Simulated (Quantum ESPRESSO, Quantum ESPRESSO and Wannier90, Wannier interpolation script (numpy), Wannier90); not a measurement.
# VRu: anisotropy of the anomalous Hall effect

The moments of VRu are set along different axes. Does the Hall vector follow them, and does its size change?

Method: PBE, plane waves, spinors with spin–orbit coupling; Wannier interpolation, in Quantum ESPRESSO and Wannier90.

## Step 1: The starting structure

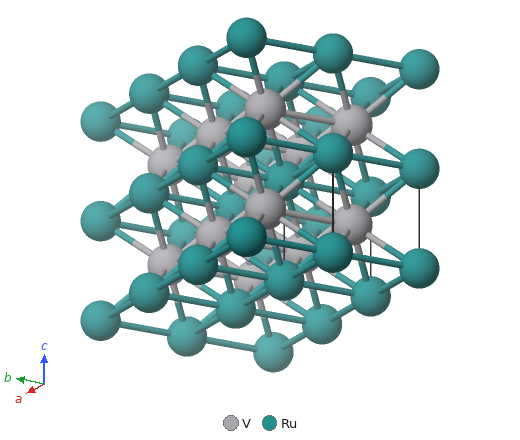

The starting structure, seen from a free direction (vanadium grey, ruthenium teal). 3×2×2 cells are drawn. Some periodic images of atoms are drawn too.

The cell is taken from the Crystallography Open Database. 

## Step 2: The state with spin–orbit coupling, Quantum ESPRESSO

Without spin–orbit coupling the anomalous Hall conductivity of a collinear magnet vanishes, so the run uses two-component states. It also sets the energy scale for the windows of the Wannier step. With the coupling on, the direction of the moments lowers the symmetry and decides which components may be finite.

Starting order: parallel moments, majority spin along (0.00, 0.00, 1.00).

Input file scf.in:

```
&control
  calculation = 'scf', prefix = 'w', outdir = './tmp', pseudo_dir = './pseudo'
/
&system
  ibrav = 0, nat = 2, ntyp = 2
  ecutwfc = 71
  occupations = 'smearing', smearing = 'fd', degauss = 0.003675
  nbnd = 55
  noncolin = .true., lspinorb = .true.
  starting_magnetization(1) = 0.173, angle1(1) = 0.0000, angle2(1) = 0.0000
  starting_magnetization(2) = 0.141, angle1(2) = 0.0000, angle2(2) = 0.0000
/
&electrons
  conv_thr = 1e-09, mixing_beta = 0.4, mixing_mode = 'plain', electron_maxstep = 100
/
CELL_PARAMETERS angstrom
 2.94400000 0.00000000 0.00000000
 0.00000000 2.94400000 0.00000000
 0.00000000 0.00000000 3.12600000
ATOMIC_SPECIES
 V 1.0 V.upf
 Ru 1.0 Ru.upf
ATOMIC_POSITIONS crystal
 V 0.50000000 0.50000000 0.50000000
 Ru 0.00000000 0.00000000 0.00000000
K_POINTS automatic
 7 7 7 0 0 0
```

Command:

```sh
$ OMP_NUM_THREADS=1 mpirun -n 4 pw.x -nk 4 -in scf.in > scf.out
```

The program printed:

```text
[excerpt: banner, timings and solver notes left out]
Program PWSCF v.7.5 starts
     bravais-lattice index     =            0
     lattice parameter (alat)  =       5.5634  a.u.
     unit-cell volume          =     182.8358 (a.u.)^3
     number of atoms/cell      =            2
     number of atomic types    =            2
     number of electrons       =        29.00
     number of Kohn-Sham states=           55
[...]
Called by *egterg:
     Called by h_psi:
                                        0.00s GPU  (     584 calls)
     General routines
     Parallel routines
=------------------------------------------------------------------------------=
   JOB DONE.
=------------------------------------------------------------------------------=
=------------------------------------------------------------------------------=
   JOB DONE.
=------------------------------------------------------------------------------=
[key lines of the parts left out:]
total magnetization       =     0.00     0.00     0.37 Bohr mag/cell
!    total energy              =    -349.78517715 Ry
the Fermi energy is    20.7750 ev
convergence has been achieved in  19 iterations
```

The job ended after 34 s (4 MPI ranks of Intel Xeon Platinum 8488C (Sapphire Rapids), shared host).

This step gave:

| Property | Result |
| --- | --- |
| Fermi energy | 20.77 eV |
| magnetization | 0, 0, 0.37 μB |
| absolute magnetization | 0.46 μB |

The largest moment ends at 0.36 μB, far under the largest typed one.

## Step 3: Non-self-consistent run

This interface needs every point of a uniform mesh, without symmetry, and many empty states for the outer window.

Input file nscf.in:

```
&control
  calculation = 'nscf', prefix = 'w', outdir = './tmp', pseudo_dir = './pseudo', verbosity = 'low'
/
&system
  ibrav = 0, nat = 2, ntyp = 2
  ecutwfc = 71
  occupations = 'smearing', smearing = 'fd', degauss = 0.003675
  nbnd = 90
  noncolin = .true., lspinorb = .true.
  starting_magnetization(1) = 0.173, angle1(1) = 0.0000, angle2(1) = 0.0000
  starting_magnetization(2) = 0.141, angle1(2) = 0.0000, angle2(2) = 0.0000
  nosym = .true., noinv = .true.
/
&electrons
  conv_thr = 1e-09, mixing_beta = 0.4, mixing_mode = 'plain', electron_maxstep = 100, diago_full_acc = .true.
/
CELL_PARAMETERS angstrom
 2.94400000 0.00000000 0.00000000
 0.00000000 2.94400000 0.00000000
 0.00000000 0.00000000 3.12600000
ATOMIC_SPECIES
 V 1.0 V.upf
 Ru 1.0 Ru.upf
ATOMIC_POSITIONS crystal
 V 0.50000000 0.50000000 0.50000000
 Ru 0.00000000 0.00000000 0.00000000
K_POINTS crystal
125
 0.0000000000 0.0000000000 0.0000000000 0.00800000
 0.0000000000 0.0000000000 0.2000000000 0.00800000
 0.0000000000 0.0000000000 0.4000000000 0.00800000
 ... (the rest of the uniform mesh)
```

Command:

```sh
$ OMP_NUM_THREADS=1 mpirun -n 4 pw.x -nk 4 -in nscf.in > nscf.out
```

The program printed:

```text
[excerpt: banner, timings and solver notes left out]
[banner, memory and clock lines left out]
     bravais-lattice index     =            0
     lattice parameter (alat)  =       5.5634  a.u.
     unit-cell volume          =     182.8358 (a.u.)^3
     number of atoms/cell      =            2
     number of atomic types    =            2
     number of electrons       =        29.00
     number of Kohn-Sham states=           90
     kinetic-energy cutoff     =      71.0000  Ry
     charge density cutoff     =     284.0000  Ry
[...]
new r_m :   0.3647 (alat units)  2.0292 (a.u.) for type    2
     The potential is recalculated from file :
     ./tmp/w.save/charge-density
     Starting wfcs are   40 randomized atomic wfcs +   50 random wfcs
     Band Structure Calculation
     End of band structure calculation
     Number of k-points >= 100: set verbosity='high' to print the bands.
     the Fermi energy is    20.7910 ev
     (compare with:    20.7750 eV, computed in scf)
     XML data file, pseudopotentials, collected wavefunctions
                                        0.00s GPU  (    1187 calls)
                                        0.00s GPU  (    1187 calls)
```

The job ended after 83 s (4 MPI ranks; 5.5 min of CPU time).

## Step 4: The interface to Wannier90

Overlaps between neighbouring points give spreads and the position operator; the spin matrices serve the spin current.

Input file pw2wan.in:

```
&inputpp
  outdir = './tmp', prefix = 'w', seedname = 'w'
  write_mmn = .true., write_amn = .true., write_spn = .true., spn_formatted = .true.
/
```

Command:

```sh
$ OMP_NUM_THREADS=1 mpirun -n 4 pw2wannier90.x -in pw2wan.in > pw2wannier90.out
```

The program printed:

```text
[excerpt: banner, timings and solver notes left out]
[banner, memory and clock lines left out]
     Reading nscf_save data
     ./tmp/w.save/
     IMPORTANT: XC functional enforced from input :
     Exchange-correlation= PBE
                           (   1   4   3   4   0   0   0)
     Any further DFT definition will be discarded
     Please, verify this is what you really want
     Reading collected, re-writing distributed wavefunctions
      Spin CASE ( non-collinear )
  Wannier mode is: standalone
  -----------------
  *** Reading nnkp
  -----------------
[...]
0.500000    0.500000    0.530910  1  1  1    1.000000
[... cut ...]
  *** Compute  A projections
  Number of local k points =      125
  AMN calculated
  ---------------
  *** Compute  M
  ---------------
  Number of local k points =      125
  MMN calculated
  ------------------
  *** Compute  Spin
  ------------------
  Number of local k points =      125
  SPIN calculated
  *** Orbital terms are not computed
  *** SHC terms are not computed
  ----------------
  *** Write bands
  ----------------
  *** Plot info is not printed
  *** Parity info is not printed
  ------------
  *** Stop pp
  ------------
     Internal routines:
     Internal routines:
```

Elapsed: 24 s, on 4 MPI ranks; 94 s of CPU time.

## Step 5: Wannier90

The subspace is chosen for smoothness across the zone with the frozen states kept; with no localisation steps the functions are the projections of the trial orbitals on that subspace.

Input file w.win:

```
num_wann = 36
num_bands = 74
exclude_bands = 1-16
dis_win_max = 67.69
dis_froz_max = 23.77
dis_num_iter = 100
dis_conv_tol = 1e-7
dis_mix_ratio = 0.8
num_iter = 0
conv_tol = 1e-6
conv_window = 4
num_print_cycles = 50
guiding_centres = true
spinors = true
spn_formatted = true
write_u_matrices = true
begin projections
f=0.500000,0.500000,0.500000:s;p;d
f=0.000000,0.000000,0.000000:s;p;d
end projections
begin unit_cell_cart
ang
 2.94400000 0.00000000 0.00000000
 0.00000000 2.94400000 0.00000000
 0.00000000 0.00000000 3.12600000
end unit_cell_cart
begin atoms_frac
V 0.50000000 0.50000000 0.50000000
Ru 0.00000000 0.00000000 0.00000000
end atoms_frac
mp_grid = 5 5 5
begin kpoints
 0.0000000000 0.0000000000 0.0000000000
 0.0000000000 0.0000000000 0.2000000000
 0.0000000000 0.0000000000 0.4000000000
 ... (the rest of the uniform mesh)
end kpoints
```

Command:

```sh
$ OMP_NUM_THREADS=1 mpirun -n 4 wannier90.x w > wannier90.out
```

The program printed:

```text
[excerpt: banners, tables of k-points and intermediate centres left out]
                                    SYSTEM
                                    ------
                              Lattice Vectors (Ang)
                    a_1     2.944000   0.000000   0.000000
                    a_2     0.000000   2.944000   0.000000
                    a_3     0.000000   0.000000   3.126000
                   Unit Cell Volume:      27.09347  (Ang^3)
                        Reciprocal-Space Vectors (Ang^-1)
                    b_1     2.134234   0.000000   0.000000
[...]
 All done: wannier90 exiting
```

Read from the output:

- gauge-invariant spread: 26.22 Å²
- diagonal spread: 3.83e-5 Å²
- off-diagonal spread: 19.20 Å²
- total spread: 45.42 Å²

## Step 6: Berry-phase sums

Now the model is summed over the zone. Several meshes show the convergence; the finer ones use the symmetry of the state to skip equivalent points.

A script takes Wannier90's subspace and gauge as they are, with no iterations of its own, and reads the exact spin matrices. Pairs of states closer than 0.02 eV are damped in the spin and orbital sums (the key broadening serves the optics alone). Meshes are rounded to multiples of the Wannier mesh, and the results are averaged over the point group, which imposes its zeros and equalities. The key l_leaves_out drops the listed p shells from the orbital operator. Vectors are given as (σ_yz, σ_zx, σ_xy). The axis is that of the majority spin, which the programs print as a positive magnetization (up less down electrons); the magnetic moment of electrons points against their spin, so papers that count along it give the other sign.

Input file berry.in:

```
seed = w
model = wannier90
reduce_mesh = true
fermi_energy = 20.77499
temperature = 100
threads = 4
electrons = 13
moments = 0.000 0.000 0.362  0.000 -0.000 -0.032
meshes = 35 35 35  70 70 70  105 105 105
outer_window = 12.63 67.69
frozen_window = 12.63 23.77
l_leaves_out = 2 5  # p shells of the metals
broadening = 0.2
plane = -0.5 -0.5 -0.0  1 0 0  0 1 0
plane_points = 61
node_window = 0.2
node_mesh = 14
```

Command:

```sh
$ python berry.py berry.in
```

The program printed:

```text
Wannier interpolation of Berry-phase quantities

 bands 74, functions 36, k-points 125 (5 5 5), neighbours 6
 states in the outer window: 68 to 73; frozen: 20 to 24
 subspace: Omega_I = 26.2197 A^2 [...]; least singular value of the projections 1.16e-01; [...]; share on the trial orbitals 0.9895
 total spread 45.4194 A^2
   n      centre (A)                     spread (A^2)
   1    1.4720    1.4720    1.5630     1.8907
   2    1.4720    1.4720    1.5630     1.9008
   3    1.4720    1.4720    1.5630     1.8638
   4    1.4720    1.4720    1.5630     1.8675
   5    1.4720    1.4720    1.5630     1.8050
   6    1.4720    1.4720    1.5630     1.8154
[...]
sums are averaged over 16 operations of the point group (8 with time reversal)
 Fermi level of the model for 13 electrons at 100 K: 20.7891 eV (+14 meV from the typed one)
 model ready after 21 s

 anomalous Hall conductivity at the Fermi level (S/cm)
   mesh            T = 0: yz          zx          xy    |  T: yz          zx          xy       seconds   points summed
   35   35   35          0.0         0.0      -512.8  |         0.0         0.0      -476.6      32.0     42875
   70   70   70          0.0         0.0      -557.6  |         0.0         0.0      -472.5      27.4     36000
  105  105  105          0.0         0.0      -370.6  |         0.0         0.0      -444.0      67.6     90750
 mesh 35 35 35: spin Hall z:xy x:yz y:zx     237.4    -344.3     -22.8; orbital    3958.5    3395.8    3049.7; Nernst   0.000   0.000   0.945
 mesh 70 70 70: spin Hall z:xy x:yz y:zx     241.6    -285.8     -46.6; orbital    3969.6    3431.3    3056.7; Nernst   0.000   0.000   1.405
 mesh 105 105 105: spin Hall z:xy x:yz y:zx     212.2    -310.6     -73.6; orbital    3985.0    3422.2    3069.2; Nernst   0.000   0.000   1.351
 largest part removed by the averaging on the shifted mesh 35 35 35 (noise of model and mesh): ahc 5, shc 107, ohc 78

 at the Fermi level, T = 100 K: states below 13.000, density of states 3.566 /eV a cell
 anomalous Nernst conductivity yz zx xy (A/(m K)):     0.000     0.000     1.351
 plasma energies xx yy zz (eV):    6.193    6.193    5.554
 spin moment of the model (muB):    0.000    0.000    0.425
 orbital moment about the atoms (muB):   0.0000   0.0000  -0.0048
 spin Hall conductivity ((hbar/e) S/cm); rows current, columns field
   x         0.0        0.0        0.0
             0.0        0.0     -310.6
             0.0       73.6        0.0
   y         0.0        0.0      310.6
             0.0        0.0        0.0
           -73.6        0.0        0.0
   z         0.0      212.2        0.0
          -212.2        0.0        0.0
             0.0        0.0        0.0
 orbital (atom-centred) Hall conductivity ((hbar/e) S/cm); rows current, columns field
   x         0.0        0.0        0.0
             0.0        0.0     3422.2
             0.0    -3069.2        0.0
   y         0.0        0.0    -3422.2
             0.0        0.0        0.0
          3069.2        0.0        0.0
   z         0.0     3985.0        0.0
         -3985.0        0.0        0.0
             0.0        0.0        0.0
[...]
curvature map on 61 x 61 points: largest |Omega| x y z (A^2)        0.0        0.0       79.5

 touching points of neighbouring bands within 0.2 eV: 40 found (11 s; the search isn't exhaustive)
    k (fractional)              lower band  E-EF (eV)  Chern number
   0.4364  -0.1929   0.1536       13      -0.059 line or unresolved
  -0.1929   0.4364   0.1536       13      -0.059 line or unresolved
   0.2239  -0.1390   0.5000       15       0.148 line or unresolved
  -0.1390   0.2239   0.5000       15       0.148 line or unresolved
   0.2931   0.0000   0.2306       14      -0.043 line or unresolved
   0.0000   0.2931   0.2306       14      -0.043 line or unresolved
  -0.0500   0.0190   0.5000       16       0.053 line or unresolved
   0.2174  -0.1420   0.5000       13      -0.075 line or unresolved
  -0.1420   0.2174   0.5000       13      -0.075 line or unresolved
   0.4364  -0.1929  -0.1536       13      -0.059 line or unresolved
  -0.1929   0.4364  -0.1536       13      -0.059 line or unresolved
   0.4850   0.1955   0.0000       14      -0.004 line or unresolved
   0.1955   0.4850   0.0000       14      -0.004 line or unresolved
  -0.2120  -0.1867  -0.5000       13       0.085 line or unresolved
  -0.1881   0.0000  -0.2331       14       0.098 line or unresolved
   0.0000  -0.1881  -0.2331       14       0.098 line or unresolved
   0.1841  -0.5000  -0.1609       13      -0.135 line or unresolved
  -0.5000   0.1841  -0.1609       13      -0.135 line or unresolved
   0.0000  -0.2931   0.2306       14      -0.043 line or unresolved
  -0.2931   0.0000   0.2306       14      -0.043 line or unresolved
  -0.2931   0.0000  -0.2306       14      -0.043 line or unresolved
   0.0000  -0.2931  -0.2306       14      -0.043 line or unresolved
   0.0000  -0.1881   0.2331       14       0.098 line or unresolved
  -0.1881   0.0000   0.2331       14       0.098 line or unresolved
   0.2169   0.1486  -0.5000       13      -0.052 line or unresolved
   0.1486   0.2169  -0.5000       13      -0.052 line or unresolved
  -0.1929  -0.4364   0.1536       13      -0.059 line or unresolved
  -0.4364  -0.1929   0.1536       13      -0.059 line or unresolved
   0.5000   0.0000  -0.2921       15       0.196 line or unresolved
   0.0000   0.5000  -0.2921       15       0.196 line or unresolved
  -0.2693  -0.1272   0.0000       13      -0.112 line or unresolved
  -0.1272  -0.2693   0.0000       13      -0.112 line or unresolved
  -0.3500  -0.1259   0.0000       15      -0.061 line or unresolved
  -0.1259  -0.3500   0.0000       15      -0.061 line or unresolved
   0.0000   0.1881   0.2331       14       0.098 line or unresolved
   0.1881   0.0000   0.2331       14       0.098 line or unresolved
  -0.2716   0.1594   0.0000       15       0.182 line or unresolved
   0.1594  -0.2716   0.0000       15       0.182 line or unresolved
  -0.4364  -0.1929  -0.1536       13      -0.059 line or unresolved
  -0.1929  -0.4364  -0.1536       13      -0.059 line or unresolved

 done after 166 s
```

Run time: 2.8 min. Hardware: 4 threads; peak memory 0.59 GiB; 10 min of CPU time.

The model could not be held against a path, so its sums are not taken as properties.

This step gave:

* least singular value of the projections: 0.1158

## Step 7: The state with spin–orbit coupling, Quantum ESPRESSO

The moments are set along another axis, and the chain is run anew.

Starting order: parallel moments, majority spin along (1.00, 0.00, 0.00).

scf.in, as its differences from that of step 2:

```diff
@@ -9,4 +9,4 @@
   noncolin = .true., lspinorb = .true.
-  starting_magnetization(1) = 0.173, angle1(1) = 0.0000, angle2(1) = 0.0000
-  starting_magnetization(2) = 0.141, angle1(2) = 0.0000, angle2(2) = 0.0000
+  starting_magnetization(1) = 0.173, angle1(1) = 90.0000, angle2(1) = 0.0000
+  starting_magnetization(2) = 0.141, angle1(2) = 90.0000, angle2(2) = 0.0000
 /
```

Command:

```sh
$ OMP_NUM_THREADS=1 mpirun -n 4 pw.x -nk 4 -in scf.in > scf.out
```

The program printed:

```text
[excerpt: banner, timings and solver notes left out]
[banner, memory and clock lines left out]
     bravais-lattice index     =            0
     lattice parameter (alat)  =       5.5634  a.u.
     unit-cell volume          =     182.8358 (a.u.)^3
     number of atoms/cell      =            2
     number of atomic types    =            2
     number of electrons       =        29.00
[...]
xc contribution           =     -57.03935302 Ry
     ewald contribution        =    -271.21799475 Ry
     total magnetization       =     0.37    -0.00    -0.00 Bohr mag/cell
     absolute magnetization    =     0.45 Bohr mag/cell
     convergence has been achieved in  18 iterations
     XML data file, charge density, pseudopotentials, collected wavefunctions
                                        0.00s GPU  (     909 calls)
                                        0.00s GPU  (     909 calls)
[key lines of the parts left out:]
!    total energy              =    -349.78517600 Ry
the Fermi energy is    20.7752 ev
```

The job ended after 50 s (4 MPI ranks).

This step gave:

```
Fermi energy           : 20.78 eV
magnetization          : 0.37, 0, 0 μB
absolute magnetization : 0.45 μB
```

The largest moment ends at 0.36 μB, far under the largest typed one.

## Step 8: Wannier90

Wannier90 is run for this member, with no localisation steps.

w.win, as its differences from that of step 5:

```diff
@@ -4,3 +4,3 @@
 dis_win_max = 67.69
-dis_froz_max = 23.77
+dis_froz_max = 23.78
 dis_num_iter = 100
```

Command:

```sh
$ OMP_NUM_THREADS=1 mpirun -n 4 wannier90.x w > wannier90.out
```

The program printed:

```text
[excerpt: banners, tables of k-points and intermediate centres left out]
                                    SYSTEM
                                    ------
                              Lattice Vectors (Ang)
                    a_1     2.944000   0.000000   0.000000
                    a_2     0.000000   2.944000   0.000000
                    a_3     0.000000   0.000000   3.126000
                   Unit Cell Volume:      27.09347  (Ang^3)
                        Reciprocal-Space Vectors (Ang^-1)
                    b_1     2.134234   0.000000   0.000000
[...]
 All done: wannier90 exiting
```

Read from the output:

| Quantity | Value |
| --- | --- |
| gauge-invariant spread | 26.22 Å² |
| diagonal spread | 3.85e-5 Å² |
| off-diagonal spread | 19.20 Å² |
| total spread | 45.42 Å² |

(Continued in part 2 of 2.)

[Logs and program files are shortened in this print: banners, set-up blocks, solver, clock and traceback lines can be left out without a mark of their own.]

[Logs are printed without paths, hosts, clocks, repeated set-up lines and the standing remarks that a program may print on its own settings, such as how far it seeks lower states.]

[Hosts, paths, dates, database ids (printed as entryN), source tags and the programs' standing remarks are cut or masked in the printed files.]

[Where a cell is said to come from a database of computed structures, the database is the Materials Project.]

[Lattice constants of own cells that a recipe calls measured were typed without a cited source.]
